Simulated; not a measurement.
# YZn: further runs on the relaxed cell

Aim: for YZn, compute bands, density of states and charges, compare with the cell as listed and measure the bulk modulus from energies at several volumes.

Program: an electronic-structure code. Level of theory: DFT PBE, scalar-relativistic, plane waves, PAW. These are calculated values, not measurements.

1 further run of the same task is left out (set aside as unsound or not needed).

### 1 The structure to begin with

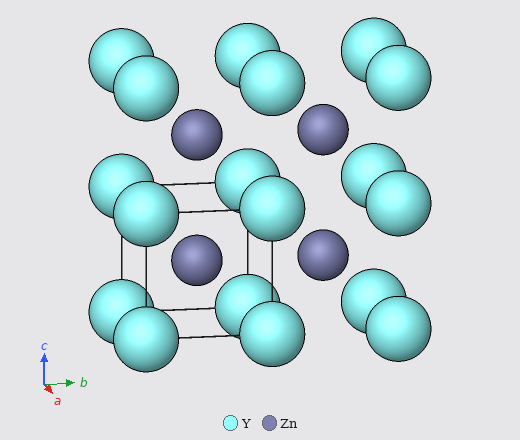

Start, viewed slightly off an axis; yttrium teal, zinc blue. 1×2×2 cells are drawn. Atoms on the faces are drawn again on the opposite ones.

Structure file:

```cif
data_structure
_symmetry_space_group_name_H-M 'Pm-3m'
_symmetry_Int_Tables_number 221
_cell_length_a 3.5787
_cell_length_b 3.5787
_cell_length_c 3.5787
_cell_angle_alpha 90.000
_cell_angle_beta 90.000
_cell_angle_gamma 90.000
_cell_volume 45.83
loop_
_atom_site_label
_atom_site_type_symbol
_atom_site_symmetry_multiplicity
_atom_site_Wyckoff_symbol
_atom_site_fract_x
_atom_site_fract_y
_atom_site_fract_z
_atom_site_occupancy
Y1 Y 1 a 0.00000 0.00000 0.00000 1
Zn1 Zn 1 b 0.50000 0.50000 0.50000 1
```

It is the result of an earlier relaxation at this level (volume 22.92 Å³/atom; gap on the mesh: none (metal)).

### 2 Static run: bands, density of states and charges

Input file input.yaml:

```yaml
crystal:
  lattice:
    - [3.5786680695, 0.0, 0.0]
    - [0.0, 3.5786680695, 0.0]
    - [0.0, 0.0, 3.5786680695]
  atoms:
    - { symbol: "Y", position: [0.0, 0.0, 0.0] }
    - { symbol: Zn, position: [0.5, 0.5, 0.5] }
basis:
  ecutwfc: 420
kpoints:
  mp_grid: { grid: [12, 12, 12] }
  band_path:
    path:
      - [[0.0, 0.0, 0.0], [0.0, 0.5, 0.0], [0.5, 0.5, 0.0], [0.0, 0.0, 0.0], [0.5, 0.5, 0.5], [0.0, 0.5, 0.0]]
      - [[0.5, 0.5, 0.5], [0.5, 0.5, 0.0]]
    npoints: 14
hamiltonian:
  xc: pbe
scf:
  occupations: { method: gaussian, width: 0.1 }
  n_extra_bands: 6
output:
  forces: true
  stress: true
  eigenvalues: true
  populations: true
  dos: { projected: true, de: 0.02, nscf_kmesh: { grid: [18, 18, 18] } }
  bader: true
  write_density: true
  write_potential: true
  elf: true
  volumetric_format: npy
```

Run with:

```bash
$ dft run input.yaml --threads 1 --pin off --max-ram 2560MiB --backend cpu --events-out ev --progress --plain --runs-dir out
```

The log of the run, shortened:

```text
Warning: RAYON_NUM_THREADS=1 ignored (pool sized by the plan → 1); use --threads N
scf.n_extra_bands = 6 over 12 filled bands (N_el = 23.0): the run solves 18 bands
[...]
Pseudopotentials: kind: paw
Pseudopotential: Y, paw, valence charge 11, recommended cutoff 420 eV (normal), Y.paw
Pseudopotential: Zn, paw, valence charge 12, recommended cutoff 420 eV (normal), Zn.paw
Functional definition: PBE
[...]
Crystal: 2 atoms, lattice volume = 45.832 Å³
Basis set: ecut = 420 eV, 895 PW (Γ), exchange–correlation on 48×48×48 points (8 copies of the dense FFT grid, shifted against one another)
Bands: 18, of which v1, the nominal top of the filled ones, is band 12 counted from 1 (11 counted from 0)
Symmetry: 48 space group operations
Space group: Pm-3m (ITA 221), of the structure as read, at distance tolerance 3.6e-5 Å
k-points: 84 of 1728
[...]
SCF iter   1: F=—  HF=-7168.441352 eV  |F-HF|=—  |Δ(HF+E_count)|=         —  Δρ=1.36e-3  dr2=7.35e-4  ethr=1.77e-3  ⟨swp⟩=5.3  Hψ=7293  notcnv=0
[...]
SCF iter   6: F=-7168.440687 eV  HF=-7168.440687 eV  |F-HF|=8.53e-8  |Δ(HF+E_count)|=   2.59e-7  Δρ=1.48e-5  dr2=8.27e-8  ethr=4.35e-10  ⟨swp⟩=10.8  Hψ=9197  notcnv=0
[...]
NSCF: frozen V_eff on 86 k-points
NSCF: frozen V_eff on 220 k-points
SCF converged after 6 iterations
Free energy (F): -7168.440687 eV
[...]
E sigma→0 (E₀):  -7168.434223 eV
Entropy (-TS):   -0.012929 eV (-6.464 meV/atom)
Fermi energy:    10.303803 eV
[...]
--- Forces (eV/Å), atoms counted from 1 ---
  atom   1  Y     -0.00000000     0.00000000    -0.00000000
  atom   2  Zn     0.00000000     0.00000000     0.00000000
[...]
--- Stress (GPa, compression-positive) ---
       -0.009150       0.000000       0.000000
        0.000000      -0.009150       0.000000
       -0.000000       0.000000      -0.009150
  P = ⅓ Tr σ = -0.0092 GPa (-0.092 kbar)
--- Band table (eV; the first three rows and the last of 84) ---
  k-point 0: bands = ["-32.4359", "-12.2966", "-12.2966", "-12.2966", "3.2943", "3.2943", "3.3325", "3.4860", "3.4860", "3.4860", "10.2804", "10.2804", "14.5261", "14.5261", "14.5261", "14.9893", "14.9893", "14.9893"]
[...]
--- Löwdin populations: 2 sites ---
  site symbol       q [e]
     0      Y     11.4924
     1     Zn     11.0310
  spilling = 0.020721 (of n_electrons = 23.000000)
--- Bader charges: 2 sites ---
  site symbol  charge [e]  shift [e]
     0      Y      1.3278     0.0000
     1     Zn     -1.3278     0.0000
  estimated error of the sums over rays = 2.2e-4 e
```

Wall time 23 s (1 thread of Intel Xeon Platinum 8259CL at 2.50GHz (Skylake/Cascade Lake), shared host); peak memory 0.44 GiB.

Per atom:

```
atom  Löwdin electrons  Bader charge (e)  Bader volume (Å³)
  Y1             11.49             +1.33               18.7
 Zn2             11.03             -1.33               27.1
```

The Löwdin counts miss 0.48 of the 23 electrons, which the atomic orbitals do not span, so they are no charges.

bands.tsv at the labelled points (eV, zero at the Fermi level; the bands nearest the Fermi level):

```
point  band 9  band 10  band 11  band 12  band 13  band 14  band 15  band 16
    Γ   -6.82    -6.82    -0.02    -0.02     4.22     4.22     4.22     4.69
    X   -6.80    -4.06    -3.33     0.42     1.42     1.42     4.34     5.55
    M   -6.68    -3.91    -0.17    -0.17     0.18     2.78     2.78     5.51
    Γ   -6.82    -6.82    -0.02    -0.02     4.22     4.22     4.22     4.69
    R   -6.68    -1.84    -1.84    -1.84    -0.47     5.14     5.14     5.14
    X   -6.80    -4.06    -3.33     0.42     1.42     1.42     4.34     5.55
    R   -6.68    -1.84    -1.84    -1.84    -0.47     5.14     5.14     5.14
    M   -6.68    -3.91    -0.17    -0.17     0.18     2.78     2.78     5.51
```

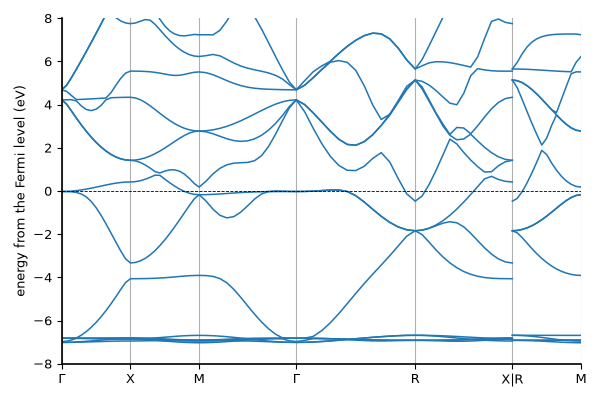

Bands along the path. Deeper bands lie below the window drawn.

States per cell in windows of 1 eV, from dos.tsv and pdos.tsv (zero at the Fermi level):

```
from  to  total  Y 5s  Y 4d  Zn 4s  Zn 3d
  -7  -6   9.67  0.10  0.08   0.08   9.40
  -6  -5   0.35  0.15  0.02   0.16   0.01
  -5  -4   0.85  0.15  0.20   0.46   0.02
  -4  -3   0.61  0.03  0.31   0.25   0.01
  -3  -2   0.33  0.11  0.15   0.04   0.00
  -2  -1   1.29  0.29  0.80   0.04   0.01
  -1   0   1.40  0.07  0.97   0.04   0.01
   0   1   1.25  0.01  1.03   0.04   0.01
   1   2   2.23  0.18  1.75   0.08   0.01
   2   3   2.01  0.11  1.49   0.06   0.01
   3   4   1.51  0.05  1.16   0.05   0.01
```

The solved bands begin to run out at 4.7 eV, so nothing above is shown.

Below -7 eV lie 9 or so more states.

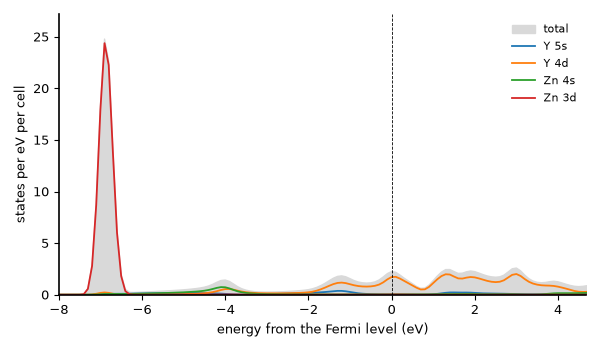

Total and projected density of states, smoothed over about 0.40 eV.

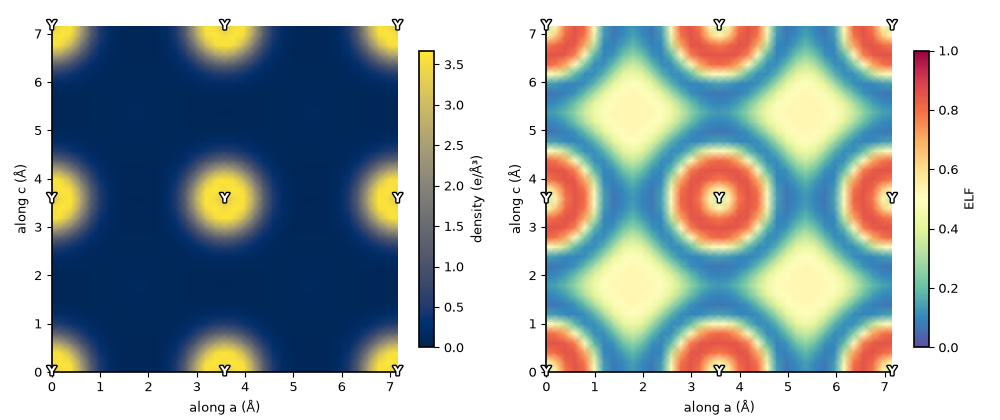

Density (left) and ELF (right) in a lattice plane of the grid's cell (edges 3.58 and 3.58 Å, at 0.000 of the third edge), which holds Y. Only atoms in the plane are labelled. Both are smooth fields of the valence electrons: close to the nuclei they are not physical.

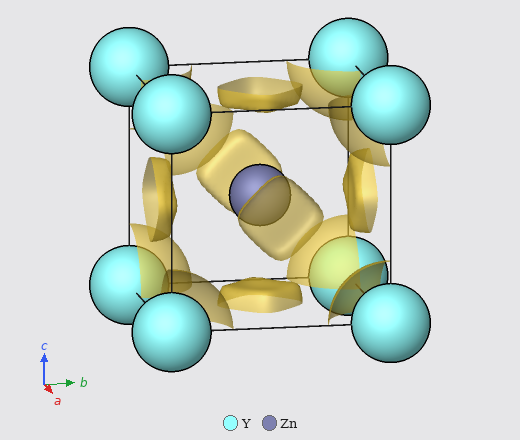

Surface of ELF = 0.47, drawn in one cell.

The highest ELF values outside the cores: 0.53 between the atoms, 1.8 Å from Zn.

### 3 Back to the database's cell

Input file input.yaml:

```yaml
crystal:
  lattice:
    - [3.56, 0.0, 0.0]
    - [0.0, 3.56, 0.0]
    - [0.0, 0.0, 3.56]
  atoms:
    - { symbol: "Y", position: [0.0, 0.0, 0.0] }
    - { symbol: Zn, position: [0.5, 0.5, 0.5] }
basis:
  ecutwfc: 420
kpoints:
  mp_grid: { grid: [12, 12, 12] }
hamiltonian:
  xc: pbe
scf:
  occupations: { method: gaussian, width: 0.1 }
output:
  forces: true
  stress: true
  eigenvalues: true
  populations: true
```

Run with:

```bash
$ dft run input.yaml --threads 1 --pin off --max-ram 2560MiB --backend cpu --events-out ev --progress --plain --runs-dir out
```

The log of the run, shortened:

```text
[...]
SCF converged after 6 iterations
Free energy (F): -7168.438575 eV
[...]
E sigma→0 (E₀):  -7168.432188 eV
Entropy (-TS):   -0.012774 eV (-6.387 meV/atom)
Fermi energy:    10.501137 eV
[...]
--- Forces (eV/Å), atoms counted from 1 ---
  atom   1  Y     -0.00000000    -0.00000000    -0.00000000
  atom   2  Zn     0.00000000    -0.00000000     0.00000000
[...]
--- Stress (GPa, compression-positive) ---
        0.968896       0.000000      -0.000000
       -0.000000       0.968896       0.000000
       -0.000000       0.000000       0.968896
  P = ⅓ Tr σ = 0.9689 GPa (9.689 kbar)
--- Band table (eV; the first three rows and the last of 84) ---
  k-point 0: bands = ["-32.1891", "-12.0483", "-12.0483", "-12.0483", "3.4631", "3.4631", "3.4740", "3.6637", "3.6637", "3.6637", "10.4701", "10.4701", "14.7955", "14.7955", "14.7955", "15.2474"]
[...]
--- Löwdin populations: 2 sites ---
  site symbol       q [e]
     0      Y     11.5081
     1     Zn     11.0219
  spilling = 0.020436 (of n_electrons = 23.000000)
```

It took 4 s on 1 thread of Intel Xeon Platinum 8259CL at 2.50GHz (Skylake/Cascade Lake), shared host; peak memory 0.42 GiB.

Per atom:

```
atom  Löwdin electrons
  Y1             11.51
 Zn2             11.02
```

The Löwdin counts miss 0.47 of the 23 electrons, which the atomic orbitals do not span, so they are no charges.

### 4 Volume × 0.97

input.yaml: that of step 3 with these lines changed.

```diff
@@ -2,5 +2,5 @@
   lattice:
-    - [3.56, 0.0, 0.0]
-    - [0.0, 3.56, 0.0]
-    - [0.0, 0.0, 3.56]
+    - [3.5425174356, 0.0, 0.0]
+    - [0.0, 3.5425174356, 0.0]
+    - [0.0, 0.0, 3.5425174356]
   atoms:
@@ -20,2 +20 @@
   eigenvalues: true
-  populations: true
```

Run with:

```bash
$ dft run input.yaml --threads 1 --pin off --max-ram 2560MiB --backend cpu --events-out ev --progress --plain --runs-dir out
```

The log of the run, shortened:

```text
Warning: RAYON_NUM_THREADS=1 ignored (pool sized by the plan → 1); use --threads N
[...]
[... 4 set-up lines as earlier in the session ...]
[...]
Crystal: 2 atoms, lattice volume = 44.457 Å³
Basis set: ecut = 420 eV, 895 PW (Γ), exchange–correlation on 48×48×48 points (8 copies of the dense FFT grid, shifted against one another)
Bands: 16, of which v1, the nominal top of the filled ones, is band 12 counted from 1 (11 counted from 0)
[... 1 set-up line as earlier in the session ...]
Space group: Pm-3m (ITA 221), of the structure as read, at distance tolerance 3.5e-5 Å
k-points: 84 of 1728
[...]
SCF iter   1: F=—  HF=-7168.433376 eV  |F-HF|=—  |Δ(HF+E_count)|=         —  Δρ=1.34e-3  dr2=7.18e-4  ethr=1.77e-3  ⟨swp⟩=5.2  Hψ=6402  notcnv=0
[...]
SCF iter   6: F=-7168.432585 eV  HF=-7168.432585 eV  |F-HF|=1.11e-8  |Δ(HF+E_count)|=   1.76e-7  Δρ=6.20e-6  dr2=1.41e-8  ethr=4.35e-10  ⟨swp⟩=4.2  Hψ=4378  notcnv=0
[...]
SCF converged after 6 iterations
Free energy (F): -7168.432585 eV
[...]
E sigma→0 (E₀):  -7168.426260 eV
Entropy (-TS):   -0.012650 eV (-6.325 meV/atom)
Fermi energy:    10.689781 eV
[...]
--- Forces (eV/Å), atoms counted from 1 ---
  atom   1  Y     -0.00000000     0.00000000    -0.00000000
  atom   2  Zn     0.00000000    -0.00000000    -0.00000000
[...]
--- Stress (GPa, compression-positive) ---
        1.946446      -0.000000      -0.000000
        0.000000       1.946446       0.000000
       -0.000000       0.000000       1.946446
  P = ⅓ Tr σ = 1.9464 GPa (19.464 kbar)
--- Band table (eV; the first three rows and the last of 84) ---
  k-point 0: bands = ["-31.9543", "-11.8118", "-11.8118", "-11.8118", "3.6098", "3.6236", "3.6236", "3.8328", "3.8328", "3.8328", "10.6509", "10.6509", "15.0523", "15.0523", "15.0523", "15.4939"]
[...]
```

Run time: 3.6 s. Hardware: 1 thread of Intel Xeon Platinum 8259CL at 2.50GHz (Skylake/Cascade Lake), shared host; peak memory 0.41 GiB.

### 5 Volume × 1.03

input.yaml: that of step 4 with these lines changed.

```diff
@@ -2,5 +2,5 @@
   lattice:
-    - [3.5425174356, 0.0, 0.0]
-    - [0.0, 3.5425174356, 0.0]
-    - [0.0, 0.0, 3.5425174356]
+    - [3.6141027311, 0.0, 0.0]
+    - [0.0, 3.6141027311, 0.0]
+    - [0.0, 0.0, 3.6141027311]
   atoms:
```

Run with:

```bash
$ dft run input.yaml --threads 1 --pin off --max-ram 2560MiB --backend cpu --events-out ev --progress --plain --runs-dir out
```

The log of the run, shortened:

```text
[...]
SCF converged after 6 iterations
Free energy (F): -7168.433225 eV
[...]
E sigma→0 (E₀):  -7168.426604 eV
Entropy (-TS):   -0.013243 eV (-6.622 meV/atom)
Fermi energy:    9.940270 eV
[...]
--- Forces (eV/Å), atoms counted from 1 ---
  atom   1  Y     -0.00000000     0.00000000     0.00000000
  atom   2  Zn     0.00000000    -0.00000000    -0.00000000
[...]
--- Stress (GPa, compression-positive) ---
       -1.688932       0.000000       0.000000
        0.000000      -1.688932       0.000000
        0.000000       0.000000      -1.688932
  P = ⅓ Tr σ = -1.6889 GPa (-16.889 kbar)
--- Band table (eV; the first three rows and the last of 84) ---
  k-point 0: bands = ["-32.8937", "-12.7568", "-12.7568", "-12.7568", "2.9809", "2.9809", "3.0733", "3.1570", "3.1570", "3.1570", "9.9298", "9.9298", "14.0282", "14.0282", "14.0282", "14.5138"]
[...]
```

Wall time 5.5 s (1 thread of Intel Xeon Platinum 8259CL at 2.50GHz (Skylake/Cascade Lake), shared host); peak memory 0.41 GiB.

[end of part 1 of 2]
